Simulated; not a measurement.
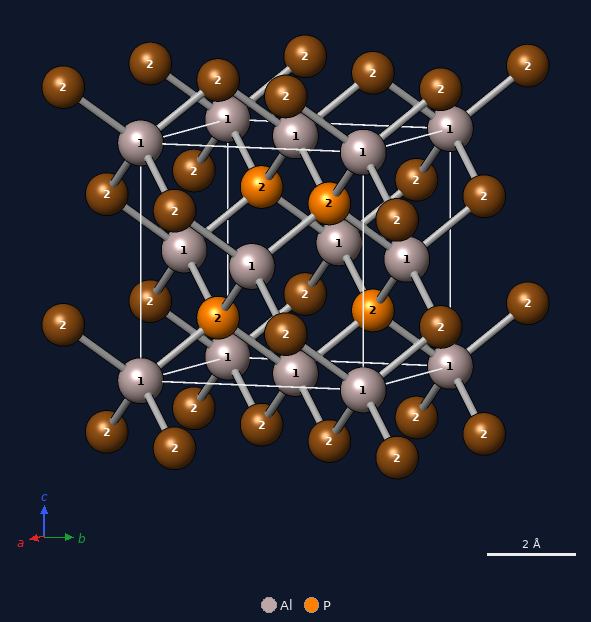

**Figure 1.** The structure (ball-and-stick view of the cell 4 times as large as that of the calculation, set on its symmetry axes, seen slightly off an axis; neighbours outside the cell are drawn fainter; atoms are numbered from 1 in the order of the input). Near neighbours in the crystal (not all of them lie inside the picture): Al has 4 P at 2.36 Å; P has 4 Al at 2.36 Å.

## Run report: AlP, single-point calculation

The run: single-point calculation of AlP (F-43m, 2 atoms in the cell). Method and program: DFT LDA, scalar-relativistic, plane waves, PAW, no spin polarisation.

The structure derives from an entry of the Crystallography Open Database. Figures and captions count atoms from 1; the log counts them from 0 in places.

Input:
```yaml
crystal:
  lattice:
    - [0.0, 2.7255, 2.7255]
    - [2.7255, 0.0, 2.7255]
    - [2.7255, 2.7255, 0.0]
  atoms:
    - { symbol: Al, position: [0.0, 0.0, 0.0] }
    - { symbol: P, position: [0.25, 0.25, 0.25] }
basis:
  ecutwfc: 420
kpoints:
  mp_grid: { grid: [6, 6, 6] }
hamiltonian:
  xc: lda
scf:
  occupations: { method: gaussian, width: 0.1 }
output:
  forces: true
  stress: true
  eigenvalues: true
```

Hardware: 1 thread of Arm Neoverse N1, 98 GiB of memory available, shared host.

Run as:
```bash
dft run input.yaml --threads 1 --pin off --max-ram 2560MiB --backend cpu --events-out ev --progress --plain --runs-dir out
```

What the program printed:
```
Engine: dft, aarch64-unknown-linux-gnu
Pseudopotentials: kind: paw
Pseudopotential: Al, paw, valence charge 3, recommended cutoff 420 eV (normal), Al.paw
Pseudopotential: P, paw, valence charge 5, recommended cutoff 420 eV (normal), P.paw
Functional definition: SPW92
  exchange = slater_x
  correlation = pw_c
Crystal: 2 atoms, lattice volume = 40.492 Å³
Basis set: ecut = 420 eV, 749 PW (Γ)
Bands: 8, of which v1, the nominal top of the filled ones, is band 4 counted from 1 (3 counted from 0)
Symmetry: 24 space group operations
Space group: F-43m (ITA 216), of the structure as read, at distance tolerance 3.4e-5 Å
k-points: 16 of 216 (time reversal used)
Non-local potential: Al, projectors of the file, l = 0: 2, l = 1: 2, l = 2: 1
Non-local potential: P, projectors of the file, l = 0: 2, l = 1: 2, l = 2: 2
PAW form: soft (Blöchl's): semilocal exchange-correlation on the pseudo side does not see the compensation charge
PAW frozen core: Al, regenerated for the run's functional, and the local potential with it (the file was generated under x = pbe(κ = 0.804, μ = 0.2195149727645171), c = pbe(β = 0.06672455060314922))
PAW frozen core: P, regenerated for the run's functional, and the local potential with it (the file was generated under x = pbe(κ = 0.804, μ = 0.2195149727645171), c = pbe(β = 0.06672455060314922))
PAW one-centre angular grid: Al, 110 points (default); XC on 64 Gauss nodes
PAW one-centre angular grid: P, 110 points (default); XC on 64 Gauss nodes
Initial density: superposition of atomic densities (neutral atoms: chi_scale 0, normalization atom), corrected by the library's trained network
Initial wavefunctions: pseudopotential atomic-orbital guess
Functional: x = slater, c = lda
SCF iter   1: F=—  HF=-1240.033910 eV  |F-HF|=—  |Δ(HF+E_count)|=         —  Δρ=4.15e-3  dr2=6.71e-3  ethr=1.77e-3  ⟨swp⟩=5.8  Hψ=1166  notcnv=0
preconditioner: auto → none  [insulator: Δε(μ)=1.400 eV  Ē_g=9.888 eV  σ=0.100 eV  W_gap=1.00  n_scr=8 (ndim 8)  ℏωp=16.5 eV  f_vac=0.000  D(μ)=0.00/eV (n_scr^D=0)  ε∞_Penn≈3.8]
SCF iter   2: F=—  HF=-1240.032026 eV  |F-HF|=—  |Δ(HF+E_count)|=   1.88e-3  Δρ=1.88e-3  dr2=8.68e-4  ethr=8.38e-5  ⟨swp⟩=1.8  Hψ=287  notcnv=0
SCF iter   3: F=—  HF=-1240.031836 eV  |F-HF|=—  |Δ(HF+E_count)|=   1.90e-4  Δρ=4.40e-4  dr2=7.21e-5  ethr=1.09e-5  ⟨swp⟩=2.1  Hψ=178  notcnv=0
SCF iter   4: F=—  HF=-1240.031825 eV  |F-HF|=—  |Δ(HF+E_count)|=   1.10e-5  Δρ=3.24e-5  dr2=4.34e-7  ethr=9.01e-7  ⟨swp⟩=2.1  Hψ=181  notcnv=0
iter 5 did not close the SCF: its close was put off for the readings that it lacked (scf_convergence_deferred on its scf_iter line)
SCF iter   5: F=-1240.031824 eV  HF=-1240.031825 eV  |F-HF|=1.77e-8  |Δ(HF+E_count)|=   1.10e-7  Δρ=7.64e-6  dr2=2.79e-8  ethr=5.43e-9  ⟨swp⟩=2.2  Hψ=205  notcnv=0
SCF iter   6: F=-1240.031824 eV  HF=-1240.031824 eV  |F-HF|=2.50e-11  |Δ(HF+E_count)|=   9.66e-9  Δρ=5.41e-7  dr2=1.35e-10  ethr=3.49e-10  ⟨swp⟩=4.1  Hψ=768  notcnv=0
SCF 1 converged in 6 iterations: F = -1240.031824 eV  dr2 = 1.35e-10
  greatest PAW one-centre occupation: 0.777 electrons in one spin orbital (limit 2), on the P atom at site 1 (counted from 0), in its partial waves of l = 0
SCF converged after 6 iterations
Free energy (F): -1240.031824 eV
Harris-Foulkes:  -1240.031824 eV  (|F-HF|=2.50e-11)
Internal energy: -1240.031824 eV  (E = F + TS)
E sigma→0 (E₀):  -1240.031824 eV
Fermi energy:    5.634988 eV
--- Per-component energies (eV) ---
  E_band       = 3.568624
  E_kinetic    = 94.264222
  E_local      = -83.805412  (includes V_loc(G=0)·N_el)
  E_nonlocal   = 46.643615
  E_hartree    = 24.728001
  E_xc         = -100.799199
  E_vxc        = -90.523575  (∫ρ·V_xc dr)
  E_paw        = -983.562204  (= ΣΔE_a)
  E_vpaw       = -12.466301  (= ΣTr[D̂ρ^β])
  E_aug_tail   = -0.000001  (compensation charges beyond the density's cutoff)
  E_ewald      = -237.673915
  E_core_change = 0.173068  (= ΣΔE_core)
  E_smearing   = -0.000000  (= −TS)
  E_closure    = -0.000000  (closes the sum)
  Σ components = -1240.031824   (vs F -1240.031824, Δ=0.00e0)
--- Forces (eV/Å), atoms counted from 1 ---
  atom   1  Al     0.00000000    -0.00000000     0.00000000
  atom   2  P     -0.00000000    -0.00000000     0.00000000
  max |Σ_I F_I| component: 5.55e-17 eV/Å
--- Stress (GPa, compression-positive) ---
       -0.794596       0.000000      -0.000000
       -0.000000      -0.794596       0.000000
        0.000000       0.000000      -0.794596
  P = ⅓ Tr σ = -0.7946 GPa (-7.946 kbar)
--- Band table (eV; the first three rows and the last of 16) ---
  k-point 0: bands = ["-6.6193", "4.9184", "4.9184", "4.9184", "8.0648", "9.3970", "9.3970", "9.3970"]
  k-point 1: bands = ["-6.3130", "3.0133", "4.6729", "4.6729", "8.4177", "9.8320", "9.8320", "10.4660"]
  k-point 2: bands = ["-5.5127", "0.5253", "4.2992", "4.2992", "7.8374", "9.8777", "9.8777", "12.6987"]
  k-point 15: bands = ["-4.1998", "-0.1799", "1.9607", "2.2044", "8.1180", "9.1162", "12.4594", "12.8122"]
```

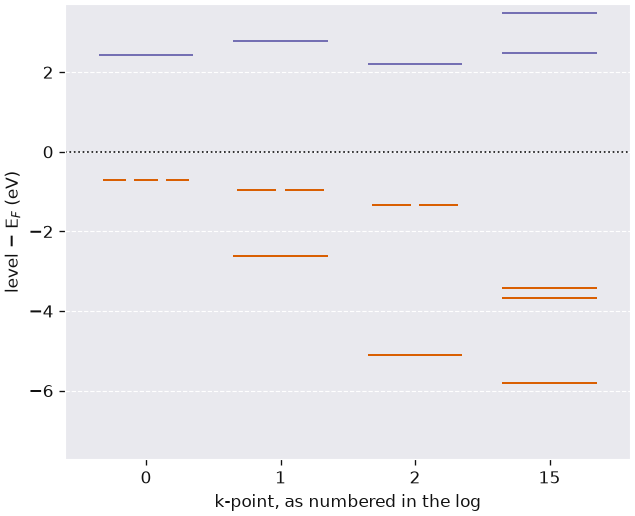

**Figure 2.** Kohn–Sham levels near the Fermi level (dotted) at the few k-points that the log prints; levels within 0.02 eV of each other stand side by side. Among these points the highest filled and lowest empty levels are 2.92 eV apart; the gap on the full mesh, 1.43 eV, has an edge at a point that isn't printed.

Summary:

```tsv
quantity	value
outcome	converged
space group (tolerance 0.01 Å)	F-43m (216)
electrons treated	8
free energy	−1240.0318 eV
Fermi energy	5.635 eV
gap on the k-point mesh	1.43 eV
pressure	−0.79 GPa
largest force (length of the vector)	under 0.001 eV/Å
wall time	1.4 s
peak memory	0.25 GiB
```
